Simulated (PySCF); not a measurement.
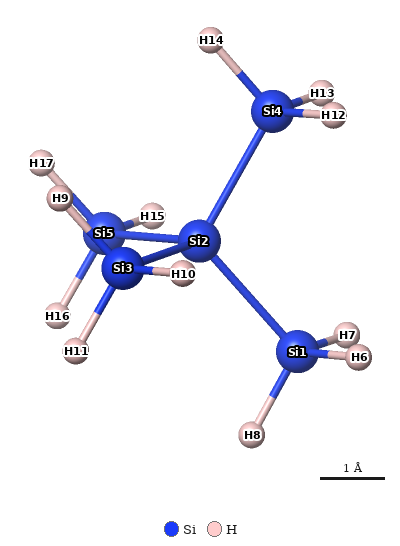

The structure (ball-and-stick view, seen at a tilt; atoms are numbered from 1 in the order of the input). Bond lengths as drawn: H–Si 1.50 Å and Si–Si 2.34 Å.

Run report: Si5H12, excited-state calculation

System: Si5H12, SMILES [SiH3][Si]([SiH3])([SiH3])[SiH3].
Method: TDDFT (PBE0)/def2-TZVPD, RKS (PySCF 2.14.0).

The geometry: force field.

Input file (input.py):
```python
from pyscf import gto, dft, tdscf

system = gto.Mole()
system.atom = '''
Si  -0.408439  -0.873281  -2.134883
Si  -0.000098   0.000027   0.000097
Si  -0.011922   2.340482  -0.098256
Si  -1.669075  -0.728052   1.473845
Si   2.089040  -0.738986   0.759651
H   -1.740063  -0.409780  -2.633719
H   -0.403909  -2.368171  -2.088213
H    0.649857  -0.416725  -3.088014
H    0.247651   2.913273   1.258735
H   -1.340562   2.827886  -0.582037
H    1.049381   2.820847  -1.036221
H   -3.009977  -0.263034   1.002007
H   -1.674269  -2.221880   1.546943
H   -1.421560  -0.178484   2.842641
H    2.112218  -2.232884   0.827639
H    3.165948  -0.281248  -0.171819
H    2.364081  -0.189241   2.123113
'''
system.basis = 'def2-tzvpd'
system.verbose = 4
system.max_memory = 12400
system.build()

mf = dft.RKS(system, xc='pbe0')
mf.grids.level = 4
mf.conv_tol = 1e-09
mf.kernel()

e_final = mf.e_tot
print('Final energy', e_final)

td = tdscf.TDDFT(mf)
td.nstates = 20
td.kernel()
td.analyze()
roots = td.e * 27.211386
osc = td.oscillator_strength()
print('state   eV      nm      f')
for i, (w, f) in enumerate(zip(roots, osc), 1):
    print('%3d %9.4f %8.1f %9.5f' % (i, w, 1239.842 / w, f))
```

Hardware: 8 threads of Intel Xeon (Granite Rapids), 32 GiB of memory available, shared host.

Launched with:
```bash
OMP_NUM_THREADS=8 python input.py
```

Log:
```
PySCF version 2.14.0

[INPUT] num. atoms = 17
[INPUT] num. electrons = 82
[INPUT] charge = 0
[INPUT] spin (= nelec alpha-beta = 2S) = 0
[INPUT] symmetry False subgroup None
[INPUT] Mole.unit = angstrom
[INPUT] Symbol           X                Y                Z      unit          X                Y                Z       unit  Magmom
[INPUT]  1 Si    -0.408439000000  -0.873281000000  -2.134883000000 AA   -0.771837848591  -1.650261919786  -4.034344177990 Bohr   0.0
[INPUT]  2 Si    -0.000098000000   0.000027000000   0.000097000000 AA   -0.000185193160   0.000051022605   0.000183303434 Bohr   0.0
[INPUT]  3 Si    -0.011922000000   2.340482000000  -0.098256000000 AA   -0.022529314857   4.422869979474  -0.185676930095 Bohr   0.0
[INPUT]  4 Si    -1.669075000000  -0.728052000000   1.473845000000 AA   -3.154094631358  -1.375818884442   2.785163400060 Bohr   0.0
[INPUT]  5 Si     2.089040000000  -0.738986000000   0.759651000000 AA    3.947713463261  -1.396481149888   1.435532340252 Bohr   0.0
[INPUT]  6 H     -1.740063000000  -0.409780000000  -2.633719000000 AA   -3.288242509489  -0.774371971324  -4.977007599063 Bohr   0.0
[INPUT]  7 H     -0.403909000000  -2.368171000000  -2.088213000000 AA   -0.763277389247  -4.475194606137  -3.946150659756 Bohr   0.0
[INPUT]  8 H      0.649857000000  -0.416725000000  -3.088014000000 AA    1.228051750131  -0.787496119259  -5.835500728823 Bohr   0.0
[INPUT]  9 H      0.247651000000   2.913273000000   1.258735000000 AA    0.467992564475   5.505288096090   2.378664413404 Bohr   0.0
[INPUT] 10 H     -1.340562000000   2.827886000000  -0.582037000000 AA   -2.533295032999   5.343930051492  -1.099890524363 Bohr   0.0
[INPUT] 11 H      1.049381000000   2.820847000000  -1.036221000000 AA    1.983042690322   5.330628269301  -1.958173894523 Bohr   0.0
[INPUT] 12 H     -3.009977000000  -0.263034000000   1.002007000000 AA   -5.688032171240  -0.497062221449   1.893518804897 Bohr   0.0
[INPUT] 13 H     -1.674269000000  -2.221880000000   1.546943000000 AA   -3.163909868849  -4.198744681649   2.923298600313 Bohr   0.0
[INPUT] 14 H     -1.421560000000  -0.178484000000   2.842641000000 AA   -2.686359069637  -0.337285877617   5.371812960460 Bohr   0.0
[INPUT] 15 H      2.112218000000  -2.232884000000   0.827639000000 AA    3.991513535377  -4.219539227923   1.564011040009 Bohr   0.0
[INPUT] 16 H      3.165948000000  -0.281248000000  -0.171819000000 AA    5.982774644615  -0.531481693082  -0.324690852997 Bohr   0.0
[INPUT] 17 H      2.364081000000  -0.189241000000   2.123113000000 AA    4.467465626288  -0.357613661539   4.012102101504 Bohr   0.0

nuclear repulsion = 496.114612364825
number of shells = 135
number of NR pGTOs = 477
number of NR cGTOs = 323
basis = def2-tzvpd
ecp = {}

******** <class 'pyscf.dft.rks.RKS'> ********
method = RKS
initial guess = minao
damping factor = 0
level_shift factor = 0
DIIS = <class 'pyscf.scf.diis.CDIIS'>
diis_start_cycle = 1
diis_space = 8
diis_damp = 0
SCF conv_tol = 1e-09
SCF conv_tol_grad = None
SCF max_cycles = 50
direct_scf = True
direct_scf_tol = 1e-13
XC library pyscf.dft.libxc version 7.0.0
    S. Lehtola, C. Steigemann, M. J.T. Oliveira, and M. A.L. Marques.,  SoftwareX 7, 1–5 (2018)
XC functionals = pbe0
radial grids:
    Treutler-Ahlrichs [JCP 102, 346 (1995); DOI:10.1063/1.469408] (M4) radial grids

becke partition: Becke, JCP 88, 2547 (1988); DOI:10.1063/1.454033
pruning grids: <function nwchem_prune>
grids dens level: 4
symmetrized grids: False
atomic radii adjust function: <function treutler_atomic_radii_adjust>
small_rho_cutoff = 0
Set gradient conv threshold to 3.16228e-05
Initial guess from minao.
tot grids = 333088
init E= -1453.65546649462
  HOMO = -0.295596557463274  LUMO = -0.0466745949831203  gap/eV = 6.77351
cycle= 1 E= -1454.08908063582  delta_E= -0.434  |g|= 0.198  |ddm|= 2.97
  HOMO = -0.296098020202097  LUMO = -0.016645091645957  gap/eV = 7.60430
cycle= 2 E= -1454.09495059215  delta_E= -0.00587  |g|= 0.0826  |ddm|= 0.308
  HOMO = -0.289839172835501  LUMO = -0.0125521987121625  gap/eV = 7.54536
cycle= 3 E= -1454.09558376229  delta_E= -0.000633  |g|= 0.0217  |ddm|= 0.0935
  HOMO = -0.295868115862276  LUMO = -0.0162533863556314  gap/eV = 7.60870
cycle= 4 E= -1454.09570652061  delta_E= -0.000123  |g|= 0.0115  |ddm|= 0.0395
  HOMO = -0.294269993241893  LUMO = -0.0152635077223968  gap/eV = 7.59215
cycle= 5 E= -1454.09575751406  delta_E= -5.1e-05  |g|= 0.00115  |ddm|= 0.0148
  HOMO = -0.294102661769203  LUMO = -0.0151107857451816  gap/eV = 7.59176
cycle= 6 E= -1454.09575783671  delta_E= -3.23e-07  |g|= 0.000153  |ddm|= 0.0018
  HOMO = -0.29410464710239  LUMO = -0.015108633795936  gap/eV = 7.59187
cycle= 7 E= -1454.09575784276  delta_E= -6.04e-09  |g|= 1.63e-05  |ddm|= 0.00036
  HOMO = -0.294105800872096  LUMO = -0.0151090638658993  gap/eV = 7.59189
cycle= 8 E= -1454.09575784283  delta_E= -7.44e-11  |g|= 4.19e-06  |ddm|= 3.3e-05
  HOMO = -0.29410574748001  LUMO = -0.0151090363085965  gap/eV = 7.59189
```

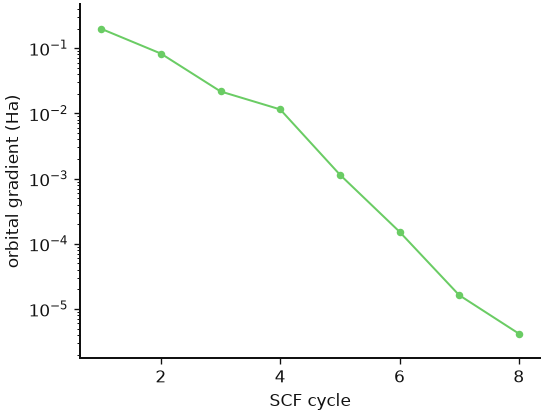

Convergence of the self-consistent field: orbital gradient against the SCF cycle. The residual falls at every step.

```
Extra cycle  E= -1454.09575784284  delta_E= -5e-12  |g|= 2.79e-06  |ddm|= 1.1e-05
converged SCF energy = -1454.09575784284
Final energy -1454.0957578428352

******** <class 'pyscf.tdscf.rks.TDDFT'> for <class 'pyscf.dft.rks.RKS'> ********
nstates = 20 singlet
deg_eia_thresh = 1.000e-03
wfnsym = None
conv_tol = 1e-05
eigh lindep = 1e-12
eigh level_shift = 0
eigh max_cycle = 100

Excitation energies (eV)
[6.36453716 6.36455031 6.36456197 6.37700837 6.37702839 6.37706381
 6.38561211 6.38567722 6.38570223 6.46174991 6.4617946  6.48773434
 6.74258059 6.742589   6.74264272 7.03616477 7.03618098 7.03621865
 7.15736666 7.157379  ]

** Singlet excitation energies and oscillator strengths **
      39 -> 42       -0.47220
      39 -> 43        0.12101
      39 -> 44       -0.10895
      40 -> 42        0.15930
      40 -> 43        0.24867
      40 -> 45       -0.18316
      40 -> 46        0.12241
      41 -> 42       -0.20153
      41 -> 44        0.19620
      39 -> 42        0.29446
      39 -> 43       -0.17747
      39 -> 44       -0.13464
      39 -> 46        0.11678
      40 -> 42        0.35779
      40 -> 43        0.33479
      41 -> 42       -0.11153
      41 -> 44       -0.12218
      41 -> 45       -0.18072
      41 -> 46       -0.13528
      39 -> 44        0.15854
      39 -> 46        0.17885
      40 -> 42        0.17041
      40 -> 43       -0.12294
      40 -> 45       -0.15730
      40 -> 46       -0.15178
      41 -> 43       -0.55138
      39 -> 42        0.14654
      39 -> 44       -0.29776
      39 -> 46       -0.15425
      40 -> 42       -0.18468
      40 -> 45       -0.19836
      40 -> 46       -0.25142
      41 -> 42       -0.41050
      39 -> 43        0.23600
      39 -> 44       -0.15839
      39 -> 45       -0.25487
      39 -> 46        0.12792
      40 -> 42        0.28435
      40 -> 43       -0.25102
      40 -> 45        0.14057
      41 -> 43        0.17484
      41 -> 45        0.10138
      41 -> 46        0.31855
      39 -> 42       -0.11726
      39 -> 43       -0.36846
      39 -> 45       -0.11284
      40 -> 43       -0.23211
      40 -> 44       -0.26174
      40 -> 45       -0.16948
      40 -> 46        0.12872
      41 -> 42       -0.15435
      41 -> 44       -0.23224
      41 -> 45        0.23448
      41 -> 46       -0.10029
      39 -> 43        0.15540
      39 -> 44       -0.25470
      40 -> 43        0.23246
      40 -> 44       -0.13091
      40 -> 45       -0.21657
      41 -> 42        0.41593
      41 -> 44       -0.18990
      41 -> 45        0.24678
      39 -> 42       -0.12890
      39 -> 45        0.26353
      39 -> 46       -0.20474
      40 -> 42        0.34150
      40 -> 43       -0.25702
      40 -> 44        0.10834
      40 -> 45       -0.14374
      40 -> 46       -0.25735
      41 -> 42        0.14231
      41 -> 43        0.15757
      41 -> 45       -0.10217
      39 -> 42        0.14530
      39 -> 43        0.43092
      39 -> 44        0.20683
      39 -> 45        0.10377
      40 -> 42        0.10577
      40 -> 44       -0.20888
      40 -> 45       -0.12512
      40 -> 46        0.11126
      41 -> 42       -0.12927
      41 -> 43        0.12202
      41 -> 44       -0.11009
      41 -> 46       -0.31643
      39 -> 44        0.10431
      40 -> 44       -0.47260
      40 -> 46       -0.11858
      41 -> 45       -0.31335
      41 -> 46        0.36349
      39 -> 44       -0.10004
      39 -> 45        0.46634
      39 -> 46        0.28244
      40 -> 44        0.13655
      40 -> 46        0.26035
      41 -> 44       -0.24793
      41 -> 46        0.17040
      39 -> 45        0.22188
      39 -> 46        0.32478
      40 -> 44       -0.25282
      40 -> 45        0.21995
      40 -> 46       -0.22724
      41 -> 44        0.30020
      41 -> 45        0.25839
      39 -> 47       -0.22238
      40 -> 47        0.55274
      41 -> 43       -0.12934
      41 -> 47        0.31783
      39 -> 47        0.11127
      40 -> 43       -0.10001
      40 -> 47       -0.29778
      41 -> 47        0.59584
      39 -> 42        0.13343
      39 -> 47       -0.62784
      40 -> 47       -0.24865
      39 -> 44        0.35762
      40 -> 42        0.11557
      40 -> 43        0.18870
      40 -> 45       -0.16856
      41 -> 43        0.13090
      41 -> 45        0.29274
      41 -> 46        0.23486
      41 -> 47        0.16357
      41 -> 48       -0.14700
      39 -> 42        0.23849
      39 -> 44       -0.10557
      39 -> 46        0.12599
      39 -> 47        0.12104
      39 -> 48       -0.10868
      40 -> 45       -0.35315
      40 -> 46        0.19051
      40 -> 47        0.11668
      40 -> 48       -0.10483
      41 -> 44        0.34867
      41 -> 45       -0.10870
      39 -> 42       -0.10745
      39 -> 44        0.11101
      39 -> 45       -0.14619
      39 -> 46        0.35272
      39 -> 47       -0.11798
      39 -> 48        0.10564
      40 -> 42       -0.15648
      40 -> 44        0.11058
      40 -> 45       -0.15479
      40 -> 46       -0.29374
      40 -> 47        0.11565
      40 -> 48       -0.10361
      41 -> 43        0.21804
      41 -> 44       -0.14771
      41 -> 45       -0.13687
      40 -> 48       -0.28598
      41 -> 48       -0.61860
      40 -> 48       -0.61254
      41 -> 48        0.28969

** Transition electric dipole moments (AU) **
state          X           Y           Z        Dip. S.      Osc.
  1         0.1274      0.0296      0.1285      0.0336      0.0052
  2        -0.0206     -0.1720      0.0600      0.0336      0.0052
  3        -0.1302      0.0562      0.1162      0.0336      0.0052
  4        -0.0002      0.0006     -0.0003      0.0000      0.0000
  5         0.0008      0.0002      0.0001      0.0000      0.0000
  6         0.0002      0.0001     -0.0008      0.0000      0.0000
  7         0.0006      0.0004     -0.0005      0.0000      0.0000
  8        -0.0006      0.0004     -0.0002      0.0000      0.0000
  9        -0.0004      0.0004     -0.0004      0.0000      0.0000
 10        -0.0001      0.0000     -0.0000      0.0000      0.0000
 11        -0.0000      0.0001      0.0001      0.0000      0.0000
 12         0.0001      0.0000     -0.0001      0.0000      0.0000
 13        -0.1158      0.0317      0.2183      0.0621      0.0103
 14        -0.0724      0.2277     -0.0713      0.0622      0.0103
 15        -0.2084     -0.0964     -0.0968      0.0621      0.0103
 16        -0.5626      1.2982     -0.1161      2.0152      0.3474
 17         0.8717      0.4688      1.0179      2.0158      0.3475
 18        -0.9695     -0.3322      0.9830      2.0166      0.3476
 19         0.6127     -0.9209     -0.7470      1.7815      0.3124
 20        -0.1805      0.7588     -1.0831      1.7814      0.3124

** Transition velocity dipole moments (imaginary part, AU) **
state          X           Y           Z        Dip. S.      Osc.
  1         0.0295      0.0068      0.0297      0.0018      0.0051
  2        -0.0048     -0.0398      0.0139      0.0018      0.0051
  3        -0.0301      0.0130      0.0269      0.0018      0.0051
  4        -0.0000      0.0001     -0.0001      0.0000      0.0000
  5         0.0002      0.0000      0.0000      0.0000      0.0000
  6         0.0000      0.0000     -0.0002      0.0000      0.0000
  7         0.0001      0.0001     -0.0001      0.0000      0.0000
  8        -0.0001      0.0001     -0.0000      0.0000      0.0000
  9        -0.0001      0.0001     -0.0001      0.0000      0.0000
 10        -0.0000      0.0000     -0.0000      0.0000      0.0000
 11        -0.0000      0.0000      0.0000      0.0000      0.0000
 12         0.0000      0.0000     -0.0000      0.0000      0.0000
 13        -0.0285      0.0078      0.0537      0.0038      0.0101
 14        -0.0178      0.0560     -0.0175      0.0038      0.0101
 15        -0.0513     -0.0237     -0.0238      0.0038      0.0101
 16        -0.1467      0.3385     -0.0303      0.1370      0.3532
 17         0.2273      0.1222      0.2654      0.1370      0.3533
 18        -0.2528     -0.0866      0.2563      0.1371      0.3534
 19         0.1612     -0.2423     -0.1965      0.1233      0.3124
 20        -0.0475      0.1996     -0.2849      0.1233      0.3124

** Transition magnetic dipole moments (imaginary part, AU) **
state          X           Y           Z
  1         0.0019     -0.0003      0.0007
  2         0.0010     -0.0004     -0.0015
  3         0.0003      0.0014     -0.0009
  4         0.2684     -0.3811     -0.2799
  5        -0.2789      0.1323     -0.4475
  6         0.3817      0.3643     -0.1303
  7        -0.0212     -0.0014      0.0183
  8        -0.0094      0.0230     -0.0123
  9        -0.0183     -0.0177     -0.0177
 10         0.0003     -0.0003     -0.0001
 11        -0.0002     -0.0004     -0.0003
 12        -0.0002     -0.0000      0.0000
 13        -0.0000     -0.0000     -0.0000
 14         0.0000     -0.0000     -0.0000
 15         0.0000     -0.0000      0.0000
 16         0.0001     -0.0001      0.0000
 17        -0.0000      0.0001     -0.0001
 18        -0.0001     -0.0000      0.0001
 19         0.0000     -0.0000     -0.0000
 20        -0.0000     -0.0000      0.0000
state   eV      nm      f
  1    6.3645    194.8   0.00524
  2    6.3646    194.8   0.00524
  3    6.3646    194.8   0.00524
  4    6.3770    194.4   0.00000
  5    6.3770    194.4   0.00000
  6    6.3771    194.4   0.00000
  7    6.3856    194.2   0.00000
  8    6.3857    194.2   0.00000
  9    6.3857    194.2   0.00000
 10    6.4617    191.9   0.00000
 11    6.4618    191.9   0.00000
 12    6.4877    191.1   0.00000
 13    6.7426    183.9   0.01025
 14    6.7426    183.9   0.01027
 15    6.7426    183.9   0.01026
 16    7.0362    176.2   0.34739
 17    7.0362    176.2   0.34750
 18    7.0362    176.2   0.34763
 19    7.1574    173.2   0.31239
 20    7.1574    173.2   0.31237
```

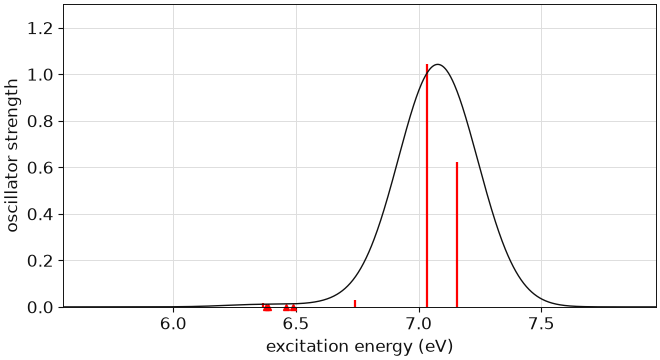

Computed excitations as sticks (degenerate states added up, dark ones marked on the axis), with a Gaussian envelope of 0.35 eV full width at half maximum, scaled to the tallest. Of the 20 states the lowest lies at 6.36 eV (f = 0.005); the strongest line is at 7.04 eV, or 176 nm (f = 1.043, summed over 3 states that lie within 0.004 eV).

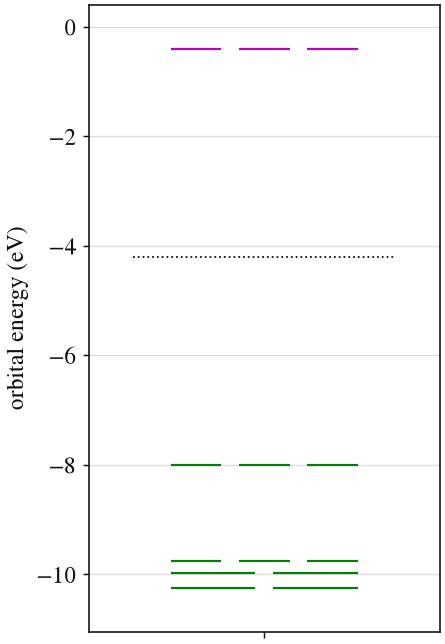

Orbital energies near the frontier; the dotted line parts filled from empty levels, and levels within 0.02 eV of each other stand side by side. Highest filled −8.00 eV, lowest empty −0.41 eV, 7.59 eV apart.

Summary:

| quantity | value |
| --- | --- |
| outcome | converged |
| total energy | −1454.095758 hartree |
| basis functions | 323 |
| HOMO | −8.00 eV |
| LUMO | −0.41 eV |
| dipole moment | 0.00 D |
| lowest excitation | 6.36 eV |
| wall time | 8.3 min (CPU time 65 min) |
| peak memory | 12 GiB |
